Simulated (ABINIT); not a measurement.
**CaF2 (Fluorite): G0W0 in ABINIT against the exchange cutoff**

Aim: move the exchange cutoff of a G0W0 run on CaF2 (Fluorite) over a wide range.

Main program and level: ABINIT 10.8.3; PBE and many-body steps on it, plane waves.

### 1. The starting structure

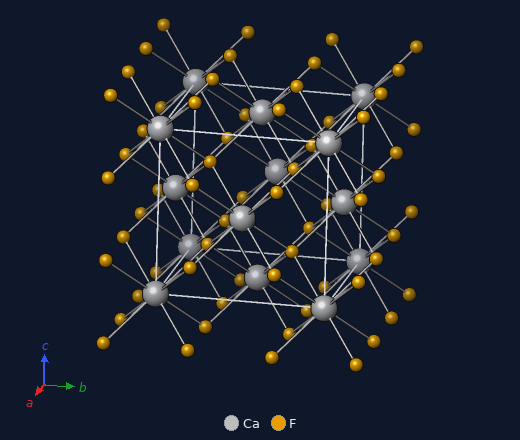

The starting structure, seen slightly off an axis (calcium light grey, fluorine orange). This picture shows the conventional cell, with its axes. Some periodic images of atoms are drawn too.

The cell and positions come from the Crystallography Open Database and are kept as given unless a step says otherwise.

### 2. Screening, 4×4×4 mesh, 78 bands, screening to 163.3 eV

This step: ABINIT 10.8.3; RPA screening on PBE, plane waves, norm-conserving pseudopotentials.

The RPA dielectric matrix is built and inverted for each q.

run.abi reads:

```
acell 3*1.0 Angstrom
rprim 
  0.000000000000 2.731000000000 2.731000000000
  2.731000000000 0.000000000000 2.731000000000
  2.731000000000 2.731000000000 -0.000000000000
ntypat 2
znucl 20 9
natom 3
typat 1 2 2
xred 
  0.000000000000 0.000000000000 0.000000000000
  0.250000000000 0.250000000000 0.250000000000
  0.750000000000 0.750000000000 0.750000000000
pp_dirpath "pseudos"
pseudos "Ca.upf, F.upf"
ecut 36
ngkpt 4 4 4
nshiftk 1
shiftk 0 0 0
kptopt 1
chksymbreak 0
istwfk *1
occopt 1
irdwfk 1
optdriver 3
nband 78
ecuteps 6
inclvkb 2
awtr 1
symchi 1
indata_prefix "in"
outdata_prefix "out"
tmpdata_prefix "tmp"
```

Launch:

```sh
$ OMP_NUM_THREADS=1 mpirun -n 8 abinit run.abi > log
```

Output:

```text
.Version 10.8.3 of ABINIT. v10.8.2 released Aug 2026.

 Symmetries : space group Fm -3 m (#225); Bravais cF (face-center cubic)
[... echo of the input left out ...]
== DATASET  1 ==================================================================
-   mpi_nproc: 8, omp_nthreads: 1 (-1 if OMP is not activated)

--- !DatasetInfo
iteration_state: {dtset: 1, }
dimensions: {natom: 3, nkpt: 8, mband: 78, nsppol: 1, nspinor: 1, nspden: 1, mpw: 2874, }
cutoff_energies: {ecut:  36.0, pawecutdg:  -1.0, }
electrons: {nelect:   2.40000000E+01, charge:   0.00000000E+00, occopt:   1.00000000E+00, tsmear:   1.00000000E-02, }

 SCREENING: Calculation of the susceptibility and dielectric matrices

 Based on a program developped by R.W. Godby, V. Olevano, G. Onida, and L. Reining.
 Incorporated in ABINIT by V. Olevano, G.-M. Rignanese, and M. Torrent.
.Using double precision arithmetic ; gwpc =  8

[... cell and pseudopotentials left out ...]
--------------------------------------------------------------------------------

 ==== K-mesh for the wavefunctions ====
 Number of points in the irreducible wedge :     8
[... list of points left out ...]
 Together with 48 symmetry operations and time-reversal symmetry
 yields    64 points in the full Brillouin Zone.

 ==== Q-mesh for the screening function ====
 Number of points in the irreducible wedge :     8
[... list of points left out ...]
 Together with 48 symmetry operations and time-reversal symmetry
 yields    64 points in the full Brillouin Zone.

 setmesh: FFT mesh size selected  =    27x   27x   27
          total number of points  =        19683

 vcoul_init : cutoff-mode = AUXILIARY_FUNCTION
 q-points for optical limit:   1
     1)      0.000010    0.000020    0.000030

- screening: taking advantage of time-reversal symmetry
- Maximum band index for partially occupied states nbvw = 12
- Remaining bands to be divided among processors   nbcw = 66
- Number of bands treated by each node ~8

 Number of electrons calculated from density =   24.0000; Expected =   24.0000
 average of density, n =  0.087301
 r_s =    1.3984
 omega_plasma =   28.5013 [eV]

 calculating chi0 at frequencies [eV] :
  1    0.000000E+00    0.000000E+00
  2    0.000000E+00    2.850135E+01

--------------------------------------------------------------------------------
  q-point number  1        q = ( 0.000000, 0.000000, 0.000000) [r.l.u.]
--------------------------------------------------------------------------------
[... chi0 elements left out ...]
 For q-point:  0.000010 0.000020 0.000030
  dielectric constant =   2.1772
  dielectric constant without local fields =   2.3551

  Average fulfillment of the sum rule on Im[epsilon] for q-point    1 :     54.08  [%]
[... wings left out ...]
  q-point number  2        q = ( 0.250000, 0.000000, 0.000000) [r.l.u.]
--------------------------------------------------------------------------------
[... chi0 elements left out ...]
  Average fulfillment of the sum rule on Im[epsilon] for q-point    2 :     66.34  [%]

 [... 6 further q-points ...]
```

Elapsed: 8.1 s, on 8 MPI ranks of Arm Neoverse V2, shared host; peak memory 1.1 GiB; 64 s of CPU time.

This step gave:

| Quantity | Value |
| --- | --- |
| ε∞ with local fields, on this mesh, along the program's q direction | 2.177 |
| the same without local fields | 2.355 |
| plasma frequency | 28.50 eV |
| plane waves in the screening matrix | 181 |

Local fields lower ε∞ by 8 %. On a Γ-centred mesh this coarse the value itself is usually too large, while a short band sum pulls it down.

### 3. 3.6 Ha

This step: G0W0 on PBE, plane waves, norm-conserving pseudopotentials.

run.abi: that of step 2 with these lines changed.

```diff
@@ -24,8 +24,17 @@
 irdwfk 1
-optdriver 3
+optdriver 4
 nband 78
+gwcalctyp 0
+ecutsigx 3.6
+symsigma 1
+nkptgw 2
+kptgw 
+  0.5000000000 0.5000000000 0.0000000000
+  0.0000000000 0.0000000000 0.0000000000
+bdgw 
+  10 14
+  10 15
 ecuteps 6
-inclvkb 2
-awtr 1
-symchi 1
+irdscr 1
+ppmodel 1
 indata_prefix "in"
```

Output:

```text
.Version 10.8.3 of ABINIT. v10.8.2 released Aug 2026.

 Symmetries : space group Fm -3 m (#225); Bravais cF (face-center cubic)
[... echo of the input left out ...]
== DATASET  1 ==================================================================
-   mpi_nproc: 8, omp_nthreads: 1 (-1 if OMP is not activated)

--- !DatasetInfo
iteration_state: {dtset: 1, }
dimensions: {natom: 3, nkpt: 8, mband: 78, nsppol: 1, nspinor: 1, nspden: 1, mpw: 2874, }
cutoff_energies: {ecut:  36.0, pawecutdg:  -1.0, }
electrons: {nelect:   2.40000000E+01, charge:   0.00000000E+00, occopt:   1.00000000E+00, tsmear:   1.00000000E-02, }

 SIGMA: Calculation of the GW corrections

 Based on a program developped by R.W. Godby, V. Olevano, G. Onida, and L. Reining.
 Incorporated in ABINIT by V. Olevano, G.-M. Rignanese, and M. Torrent.
.Using double precision arithmetic ; gwpc =  8

[... cell and pseudopotentials left out ...]
--------------------------------------------------------------------------------

 ==== K-mesh for the wavefunctions ====
 Number of points in the irreducible wedge :     8
[... list of points left out ...]
 Together with 48 symmetry operations and time-reversal symmetry
 yields    64 points in the full Brillouin Zone.

 ==== Q-mesh for screening function ====
 Number of points in the irreducible wedge :     8
[... list of points left out ...]
 Together with 48 symmetry operations and time-reversal symmetry
 yields    64 points in the full Brillouin Zone.

 vcoul_init : cutoff-mode = AUXILIARY_FUNCTION
 q-points for optical limit:   1
     1)      0.000010    0.000020    0.000030
 setmesh: FFT mesh size selected  =    25x   25x   25
          total number of points  =        15625

 Number of electrons calculated from density =   24.0000; Expected =   24.0000
 average of density, n =  0.087301
 r_s =    1.3984
 omega_plasma =   28.5013 [eV]

 === KS Band Gaps ===
  >>>> For spin  1
   Minimum direct gap =   7.5850 [eV], located at k-point      :   0.0000  0.0000  0.0000
   Fundamental gap    =   7.3322 [eV], Top of valence bands at :   0.5000  0.5000  0.0000
                                       Bottom of conduction at :   0.0000  0.0000  0.0000
 SIGMA fundamental parameters:
 PLASMON POLE MODEL  1
 number of plane-waves for SigmaX                   89
 number of plane-waves for SigmaC and W             89
 number of plane-waves for wavefunctions          2741
 number of bands                                    78
 number of independent spin polarizations            1
 number of spinorial components                      1
 number of k-points in IBZ                           8
 number of q-points in IBZ                           8
 number of symmetry operations                      48
 number of k-points in BZ                           64
 number of q-points in BZ                           64
 number of frequencies for dSigma/dE                 9
 frequency step for dSigma/dE [eV]                0.25
 number of omega for Sigma on real axis              0
 max omega for Sigma on real axis  [eV]           0.00
 zcut for avoiding poles [eV]                     0.10

 EPSILON^-1 parameters (SCR file):
 dimension of the eps^-1 matrix on file            181
 dimension of the eps^-1 matrix used                89
 number of plane-waves for wavefunctions          2741
 number of bands                                    78
 number of q-points in IBZ                           8
 number of frequencies                               2
 number of real frequencies                          1
 number of imag frequencies                          1

 matrix elements of self-energy operator (all in [eV])

 Perturbative Calculation

--- !SelfEnergy_ee
iteration_state: {dtset: 1, }
kpoint     : [   0.500,    0.500,    0.000, ]
spin       : 1
KS_gap     :    8.145
QP_gap     :   10.512
Delta_QP_KS:    2.368
data: !SigmaeeData |
     Band     E0 <VxcDFT>   SigX SigC(E0)      Z dSigC/dE  Sig(E)    E-E0       E
       10   0.851 -22.573 -25.594   4.802   0.828  -0.208 -21.097   1.475   2.326
       11   0.851 -22.573 -25.594   4.802   0.828  -0.208 -21.097   1.475   2.326
       12   1.210 -23.182 -25.995   4.874   0.828  -0.208 -21.476   1.706   2.916
       13   9.354 -13.312  -5.543  -3.145   0.881  -0.135  -9.238   4.074  13.428
       14  10.751 -15.901  -6.134  -3.678   0.878  -0.139 -10.556   5.346  16.096

--- !SelfEnergy_ee
iteration_state: {dtset: 1, }
kpoint     : [   0.000,    0.000,    0.000, ]
spin       : 1
KS_gap     :    7.585
QP_gap     :    8.170
Delta_QP_KS:    0.585
data: !SigmaeeData |
     Band     E0 <VxcDFT>   SigX SigC(E0)      Z dSigC/dE  Sig(E)    E-E0       E
       10   0.957 -22.744 -25.735   4.844   0.828  -0.207 -21.209   1.535   2.491
       11   0.957 -22.744 -25.735   4.844   0.828  -0.207 -21.209   1.535   2.491
       12   0.957 -22.744 -25.735   4.844   0.828  -0.207 -21.209   1.535   2.491
       13   8.542  -9.286  -3.751  -3.163   0.894  -0.119  -7.166   2.120  10.662
       14  10.399 -14.763  -5.436  -3.709   0.879  -0.138  -9.828   4.935  15.335
       15  10.399 -14.763  -5.436  -3.709   0.879  -0.138  -9.828   4.935  15.335

== END DATASET(S) ==============================================================
================================================================================

 -outvars: echo values of variables after computation  --------
           etotal      0.0000000000E+00
            nband          78
             nkpt           8
          spgroup         225
 [... the other variables as echoed above ...]

 Calculation completed.
```

Elapsed: 2.4 s, on 8 MPI ranks; peak memory 0.11 GiB.

Numbers from this step:

```yaml
g0w0_gap_on_the_points_computed: 7.746 eV
starting_gap_on_the_mesh: 7.332 eV
k_of_the_valence_top: 0.5, 0.5, 0
k_of_the_conduction_bottom: 0, 0, 0
z_at_the_valence_top: 0.828
z_at_the_conduction_bottom: 0.894
least_direct_g0w0_gap_on_the_computed_points: 8.171 eV
```

### 4. 7.2 Ha

run.abi: that of step 3 with these lines changed.

```diff
@@ -27,3 +27,3 @@
 gwcalctyp 0
-ecutsigx 3.6
+ecutsigx 7.2
 symsigma 1
```

Output:

```text
.Version 10.8.3 of ABINIT. v10.8.2 released Aug 2026.

 Symmetries : space group Fm -3 m (#225); Bravais cF (face-center cubic)
[... echo of the input left out ...]
== DATASET  1 ==================================================================
-   mpi_nproc: 8, omp_nthreads: 1 (-1 if OMP is not activated)

--- !DatasetInfo
iteration_state: {dtset: 1, }
dimensions: {natom: 3, nkpt: 8, mband: 78, nsppol: 1, nspinor: 1, nspden: 1, mpw: 2874, }
cutoff_energies: {ecut:  36.0, pawecutdg:  -1.0, }
electrons: {nelect:   2.40000000E+01, charge:   0.00000000E+00, occopt:   1.00000000E+00, tsmear:   1.00000000E-02, }

 SIGMA: Calculation of the GW corrections

 Based on a program developped by R.W. Godby, V. Olevano, G. Onida, and L. Reining.
 Incorporated in ABINIT by V. Olevano, G.-M. Rignanese, and M. Torrent.
.Using double precision arithmetic ; gwpc =  8

[... cell and pseudopotentials left out ...]
--------------------------------------------------------------------------------

 ==== K-mesh for the wavefunctions ====
 Number of points in the irreducible wedge :     8
[... list of points left out ...]
 Together with 48 symmetry operations and time-reversal symmetry
 yields    64 points in the full Brillouin Zone.

 ==== Q-mesh for screening function ====
 Number of points in the irreducible wedge :     8
[... list of points left out ...]
 Together with 48 symmetry operations and time-reversal symmetry
 yields    64 points in the full Brillouin Zone.

 vcoul_init : cutoff-mode = AUXILIARY_FUNCTION
 q-points for optical limit:   1
     1)      0.000010    0.000020    0.000030
 setmesh: FFT mesh size selected  =    30x   30x   30
          total number of points  =        27000

 Number of electrons calculated from density =   24.0000; Expected =   24.0000
[...]
number of omega for Sigma on real axis              0
 max omega for Sigma on real axis  [eV]           0.00
 zcut for avoiding poles [eV]                     0.10

 EPSILON^-1 parameters (SCR file):
 dimension of the eps^-1 matrix on file            181
 dimension of the eps^-1 matrix used               181
 number of plane-waves for wavefunctions          2741
 number of bands                                    78
 number of q-points in IBZ                           8
 number of frequencies                               2
 number of real frequencies                          1
 number of imag frequencies                          1

 matrix elements of self-energy operator (all in [eV])

 Perturbative Calculation

--- !SelfEnergy_ee
iteration_state: {dtset: 1, }
kpoint     : [   0.500,    0.500,    0.000, ]
spin       : 1
KS_gap     :    8.145
QP_gap     :   11.614
Delta_QP_KS:    3.469
data: !SigmaeeData |
     Band     E0 <VxcDFT>   SigX SigC(E0)      Z dSigC/dE  Sig(E)    E-E0       E
       10   0.851 -22.573 -28.366   5.109   0.818  -0.223 -23.132  -0.559   0.292
       11   0.851 -22.573 -28.366   5.109   0.818  -0.223 -23.132  -0.559   0.292
       12   1.210 -23.182 -28.905   5.199   0.817  -0.224 -23.610  -0.428   0.782
[...]
--- !SelfEnergy_ee
iteration_state: {dtset: 1, }
kpoint     : [   0.000,    0.000,    0.000, ]
spin       : 1
KS_gap     :    7.585
QP_gap     :    9.434
Delta_QP_KS:    1.850
data: !SigmaeeData |
     Band     E0 <VxcDFT>   SigX SigC(E0)      Z dSigC/dE  Sig(E)    E-E0       E
[...]
14  10.399 -14.763  -6.711  -3.676   0.876  -0.141 -10.929   3.834  14.233
       15  10.399 -14.763  -6.711  -3.676   0.876  -0.141 -10.929   3.834  14.233

== END DATASET(S) ==============================================================
================================================================================

 -outvars: echo values of variables after computation  --------
           etotal      0.0000000000E+00
            nband          78
             nkpt           8
          spgroup         225
 [... the other variables as echoed above ...]

 Calculation completed.
```

Wall time 3.6 s (8 MPI ranks); peak memory 0.97 GiB; 28 s of CPU time.

This step gave:

```
G0W0 gap on the points computed              : 9.057 eV
starting gap on the mesh                     : 7.332 eV
k of the valence top                         : 0.5, 0.5, 0
k of the conduction bottom                   : 0, 0, 0
Z at the valence top                         : 0.817
Z at the conduction bottom                   : 0.891
least direct G0W0 gap on the computed points : 9.435 eV
```

(Part 1 of 2 ends here.)

[Paths, hosts, dates, memory and timing lines, banners, echoed tables and standing remarks are left out of the program output.]

[Logs are printed without paths, hosts, clocks, repeated set-up lines and the standing remarks that a program may print on its own settings, such as how far it seeks lower states.]

[Runs of the session that timed out or met a known fault of the program may be left out.]

[Hosts, paths, dates, database ids (printed as entryN), source tags and the programs' standing remarks are cut or masked in the printed files.]

[G0W0 gaps are taken among the corrected bands and points alone; a level outside them can change the order at an edge.]

[Where the unnamed code stands beside ABINIT at settings called matched, ABINIT's density can come from a denser mesh and the files from another edition; pairs whose starting gaps differed by over 0.03 eV were left out, so agreement reads better than it is.]
